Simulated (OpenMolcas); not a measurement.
## Multiconfigurational calculation for Pb

System: Pb.
Method: state-averaged CASSCF, active space 2 electrons in the shell 6p, basis ANO-RCC-MB, DKH2 scalar Hamiltonian, spin-orbit coupling by RASSI with atomic mean-field integrals (OpenMolcas).

**The input**
```
&GATEWAY
Coord
1

Pb 0.0 0.0 0.0
Basis=ANO-RCC-MB
Group=XYZ
NoMove
AngMom=0.0 0.0 0.0
AMFI
&SEWARD
&RASSCF
FileOrb=start.orb
Symmetry=1
Spin=3
nActEl=2 0 0
Inactive=21 19
Ras2=0 3
CIRoot=3 3 1
SDav=3
CIMx=300
Iter=120 100
PrWF=0.3
OrbListing=Nothing
MaxOrb=0
Atom
>>> COPY $Project.JobIph JOB001
&RASSCF
FileOrb=start.orb
Symmetry=1
Spin=1
nActEl=2 0 0
Inactive=21 19
Ras2=0 3
CIRoot=6 6 1
SDav=6
CIMx=300
Iter=120 100
PrWF=0.3
OrbListing=Nothing
MaxOrb=0
Atom
>>> COPY $Project.JobIph JOB002
&RASSI
NrOfJobIphs=2 3 6
1 2 3
1 2 3 4 5 6
IphNames
JOB001
JOB002
EJob
SpinOrbit
DIPRint=1.0
SOCoupling=1000.0
Subsets=2
MEES
Property=10
'ANGMOM' 1 'ANGMOM' 2 'ANGMOM' 3 'MLTPL  1' 1 'MLTPL  1' 2 'MLTPL  1' 3
'AMFI' 1 'AMFI' 2 'AMFI' 3 'MLTPL  2' 6
SOProperty=3
'ANGMOM' 1 'ANGMOM' 2 'ANGMOM' 3
```

The file start.orb holds starting orbitals from an earlier step. A driver script formed the levels outside the program, from RASSI's spin-orbit matrix and the active-space energies, averaged over the components of each term or state.

Hardware: 1 thread of Arm Neoverse V2, 24 GiB of memory available, shared host.

Launched with:
```bash
OMP_NUM_THREADS=1 MOLCAS_MEM=2252 MOLCAS_PROJECT=a pymolcas a.inp > a.log  # once for each step of the input, in one work folder
```

**Log (extracts)**
```
--- SEWARD ---
Basis set label: PB.ANO-RCC...6S5P3D1F.

      Electronic valence basis set:
      ------------------
      Associated Effective Charge  82.000000 au
      Associated Actual Charge     82.000000 au
      Nuclear Model: Point charge

      Shell  nPrim  nBasis  Cartesian Spherical Contaminant
         s      25       6        X
         p      22       5        X
         d      16       3                 X
         f      12       1                 X
                  Relativistic Douglas-Kroll-Hess integrals:
                    - DKH order of Hamiltonian: 2
                    - DKH order of Properties : 0
                  Atomic mean-field integrals
--- RASSCF ---
Wave function specifications:
      -----------------------------

      Number of closed shell electrons          80
      Number of electrons in active shells       2
      Max number of holes in RAS1 space          0
      Max nr of electrons in RAS3 space          0
      Number of inactive orbitals               40
      Number of active orbitals                  3
      Number of secondary orbitals               0
      Spin quantum number                      1.0
      State symmetry                             1
Orbital specifications:
      -----------------------

      Symmetry species                           1   2
                                                ag  au
      Frozen orbitals                            0   0
      Inactive orbitals                         21  19
      Active orbitals                            0   3
      RAS1 orbitals                              0   0
      RAS2 orbitals                              0   3
      RAS3 orbitals                              0   0
      Secondary orbitals                         0   0
      Deleted orbitals                           0   0
      Number of basis functions                 21  22
      Number of CSFs                             3
      Number of root(s) required                 3
      Iter CI   SX   CI       RASSCF       Energy    max ROT     max BLB   max BLB  Level Ln srch  Step   QN
          iter iter root      energy       change     param      element    value   shift minimum  type update
 Nr of preliminary CI iterations:   1
      Total energies have been shifted. Add               -20000.00 au
        1   1    3    0  -861.69816026    0.00E+00  -6.37E-04   17  20 2 -3.21E-03*  0.00   0.00    SX    NO
        2   1    2    0  -861.69816673   -6.47E-06* -3.54E-05   17  20 2 -1.78E-04*  0.00   0.00    SX    NO
        3   1    2    0  -861.69816675   -2.00E-08*  1.97E-06   17  20 2 -9.91E-06   0.00   0.00    SX    NO
        4   1    2    0  -861.69816675   -7.64E-11  -1.09E-07   17  20 2 -5.51E-07   0.00   0.00    SX    NO
      Convergence after  4 iterations
        5   1    2    0  -861.69816675    1.09E-11  -1.09E-07   17  20 2 -3.06E-08   0.00   0.00    SX    NO
      Natural orbitals and occupation numbers for root  1
      sym 2:   1.000000   1.000000  -0.000000
      Natural orbitals and occupation numbers for root  2
      sym 2:   1.000000  -0.000000   1.000000
      Natural orbitals and occupation numbers for root  3
      sym 2:   0.000000   1.000000   1.000000
::    RASSCF root number  1 Total energy: -20861.69816675
::    RASSCF root number  2 Total energy: -20861.69816675
::    RASSCF root number  3 Total energy: -20861.69816675
--- RASSCF ---
Wave function specifications:
      -----------------------------

      Number of closed shell electrons          80
      Number of electrons in active shells       2
      Max number of holes in RAS1 space          0
      Max nr of electrons in RAS3 space          0
      Number of inactive orbitals               40
      Number of active orbitals                  3
      Number of secondary orbitals               0
      Spin quantum number                      0.0
      State symmetry                             1
Orbital specifications:
      -----------------------

      Symmetry species                           1   2
                                                ag  au
      Frozen orbitals                            0   0
      Inactive orbitals                         21  19
      Active orbitals                            0   3
      RAS1 orbitals                              0   0
      RAS2 orbitals                              0   3
      RAS3 orbitals                              0   0
      Secondary orbitals                         0   0
      Deleted orbitals                           0   0
      Number of basis functions                 21  22
      Number of CSFs                             6
      Number of root(s) required                 6
      Iter CI   SX   CI       RASSCF       Energy    max ROT     max BLB   max BLB  Level Ln srch  Step   QN
          iter iter root      energy       change     param      element    value   shift minimum  type update
 Nr of preliminary CI iterations:   1
      Total energies have been shifted. Add               -20000.00 au
        1   1    2    0  -861.65589234    0.00E+00  -5.18E-04   19  20 2 -2.61E-03*  0.00   0.00    SX    NO
        2   1    2    0  -861.65589663   -4.29E-06*  2.96E-05   19  20 2 -1.49E-04*  0.00   0.00    SX    NO
        3   1    2    0  -861.65589665   -1.40E-08* -1.70E-06   19  20 2 -8.54E-06   0.00   0.00    SX    NO
        4   1    2    0  -861.65589665   -5.82E-11   9.71E-08   19  20 2 -4.89E-07   0.00   0.00    SX    NO
      Convergence after  4 iterations
        5   1    2    0  -861.65589665   -3.64E-12   9.71E-08   19  20 2 -2.80E-08   0.00   0.00    SX    NO
      Natural orbitals and occupation numbers for root  1
      sym 2:   1.333168   0.346290   0.320542
      Natural orbitals and occupation numbers for root  2
      sym 2:   0.000009   1.003066   0.996925
      Natural orbitals and occupation numbers for root  3
      sym 2:   0.999867   1.000133   0.000000
::    RASSCF root number  1 Total energy: -20861.66434981
::    RASSCF root number  2 Total energy: -20861.66434981
::    RASSCF root number  3 Total energy: -20861.66434981
::    RASSCF root number  4 Total energy: -20861.66434981
::    RASSCF root number  5 Total energy: -20861.66434981
::    RASSCF root number  6 Total energy: -20861.61363085
--- RASSI ---
SPIN-FREE ENERGIES:
  (Shifted by EMIN (a.u.) =     -20861.6981667547)

 SF State       Relative EMIN(au)   Rel lowest level(eV)    D:o, cm**(-1)      L_eff

     1             0.0000000000        0.0000000000              0.0000         1.0
     2             0.0000000000        0.0000000000              0.0000         1.0
     3             0.0000000000        0.0000000000              0.0000         1.0
     4             0.0338169487        0.9202060525           7421.9623         2.0
     5             0.0338169487        0.9202060525           7421.9623         2.0
     6             0.0338169487        0.9202060525           7421.9623         2.0
     7             0.0338169492        0.9202060677           7421.9625         2.0
     8             0.0338169492        0.9202060677           7421.9625         2.0
     9             0.0845359089        2.3003392680          18553.4874         0.0
     Dipole printing threshold changed to   1.00000000E+00
Eigenvalues of complex Hamiltonian:
   -----------------------------------
  (Shifted by EMIN (a.u.) =     -20861.6981667547)

 SO State       Relative EMIN(au)   Rel lowest level(eV)    D:o, cm**(-1)     J-value

     1            -0.0442082067        0.0000000000              0.0000         0.0
     2            -0.0150423383        0.7936437104           6401.1682         0.8
     3            -0.0150423383        0.7936437104           6401.1682         0.8
     4            -0.0150423382        0.7936437116           6401.1682         0.6
     5             0.0011336814        1.2338156303           9951.3942         1.0
     6             0.0011336814        1.2338156303           9951.3942         1.8
     7             0.0011336814        1.2338156308           9951.3942         1.3
     8             0.0011336815        1.2338156332           9951.3942         1.8
     9             0.0011336815        1.2338156332           9951.3942         1.8
    10             0.0477256055        2.5016464736          20177.1395         1.0
    11             0.0477256055        2.5016464736          20177.1395         1.8
    12             0.0477256055        2.5016464735          20177.1395         1.3
    13             0.0477256060        2.5016464847          20177.1396         1.8
    14             0.0477256060        2.5016464847          20177.1396         1.8
    15             0.0986594390        3.8876266897          31355.8239         0.0
Weights of the five most important spin-orbit-free states for each spin-orbit state.

 SO State  Total energy (au)           Spin-free states, spin, and weights
 -------------------------------------------------------------------------------------------------------
    1        -0.044208       2 1.0  0.3004    1 1.0  0.3004    3 1.0  0.3004    9 0.0  0.0989    4 0.0  0.0000
    2        -0.015042       3 1.0  0.5000    2 1.0  0.4998    1 1.0  0.0002    6 0.0  0.0000    5 0.0  0.0000
    3        -0.015042       3 1.0  0.5000    1 1.0  0.4998    2 1.0  0.0002    5 0.0  0.0000    6 0.0  0.0000
    4        -0.015042       2 1.0  0.5000    1 1.0  0.5000    3 1.0  0.0000    5 0.0  0.0000    8 0.0  0.0000
    5         0.001134       3 1.0  0.3507    6 0.0  0.2877    1 1.0  0.1793    2 1.0  0.1715    5 0.0  0.0108
    6         0.001134       3 1.0  0.3507    5 0.0  0.2877    2 1.0  0.1793    1 1.0  0.1715    6 0.0  0.0108
    7         0.001134       3 1.0  0.4674    4 0.0  0.2985    2 1.0  0.1201    1 1.0  0.1139    8 0.0  0.0000
    8         0.001134       1 1.0  0.3558    2 1.0  0.3454    8 0.0  0.2774    7 0.0  0.0211    3 1.0  0.0002
    9         0.001134       2 1.0  0.3528    1 1.0  0.3486    7 0.0  0.2774    8 0.0  0.0211    3 1.0  0.0001
   10         0.047726       6 0.0  0.6980    3 1.0  0.1493    2 1.0  0.0910    1 1.0  0.0583    5 0.0  0.0035
   11         0.047726       5 0.0  0.6976    3 1.0  0.1493    1 1.0  0.0909    2 1.0  0.0583    6 0.0  0.0035
   12         0.047726       4 0.0  0.7011    3 1.0  0.1990    2 1.0  0.0504    1 1.0  0.0491    5 0.0  0.0004
```

**Spin-orbit levels, grouped by J and assigned**

```csv
Configuration,Level,E (cm⁻¹),LS purity (%),Landé g
6p²,³P₀,0,90,–
6p²,³P₁,"6,401",100,1.501
6p²,³P₂,"9,951",70,1.352
6p²,¹D₂,"20,180",70,1.150
6p²,¹S₀,"31,360",90,–
```

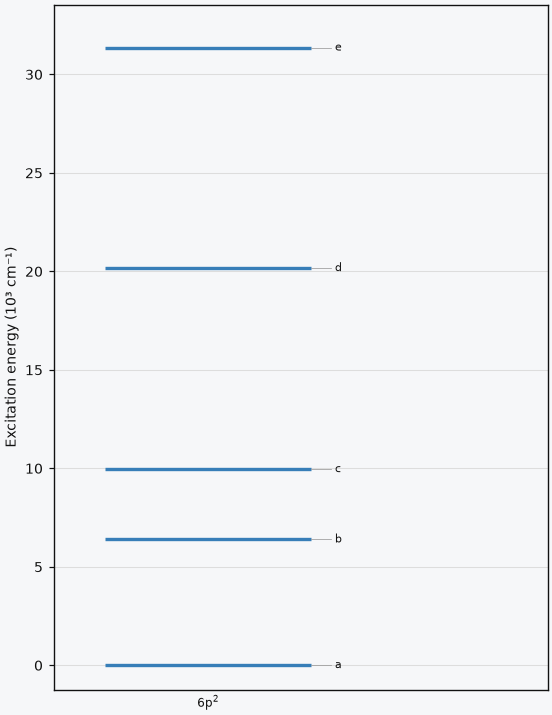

Fig. 1: The lowest computed levels of Pb I (neutral lead), 5 of them lettered. a: 6p² ³P₀ at 0; b: 6p² ³P₁ at 6,400 cm⁻¹; c: 6p² ³P₂ at 9,950 cm⁻¹; d: 6p² ¹D₂ at 20,200 cm⁻¹; e: 6p² ¹S₀ at 31,400 cm⁻¹.

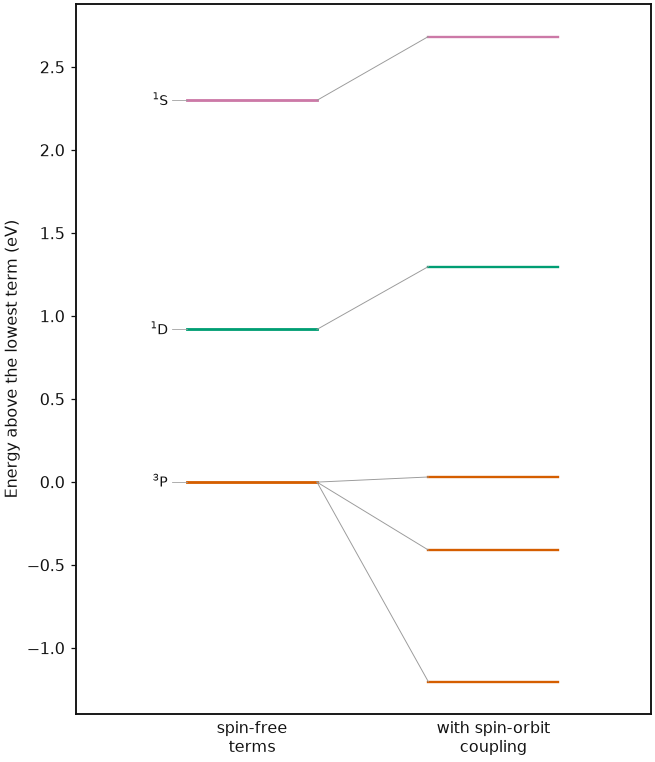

Fig. 2: Terms of neutral lead without and with spin-orbit coupling; the J values are left off. ³P (at 0) splits over 1.23 eV into J = 0, 1, 2 from the bottom up (normal); ¹D (at 0.920 eV) gives the one level J = 2; ¹S (at 2.30 eV) gives the one level J = 0. The ground level lies 1.20 eV below the lowest term.

**Results in brief**

- outcome: converged
- lowest level: 6p² ³P₀
- first excited level: 6p² ³P₁, 6,401 cm⁻¹
- energy of the lowest spin-free term: −20861.69817 hartree
- energy of the lowest spin-orbit level: −20861.74237 hartree
- largest spread among components of a term: 0.0 cm⁻¹
- wall time: 2 s

**Notes**

Without dynamic correlation the splittings between terms come out too large, often by 20 to 50 %. Limits: spin-orbit splittings of 6p ions too small; only configurations of the active space are included.
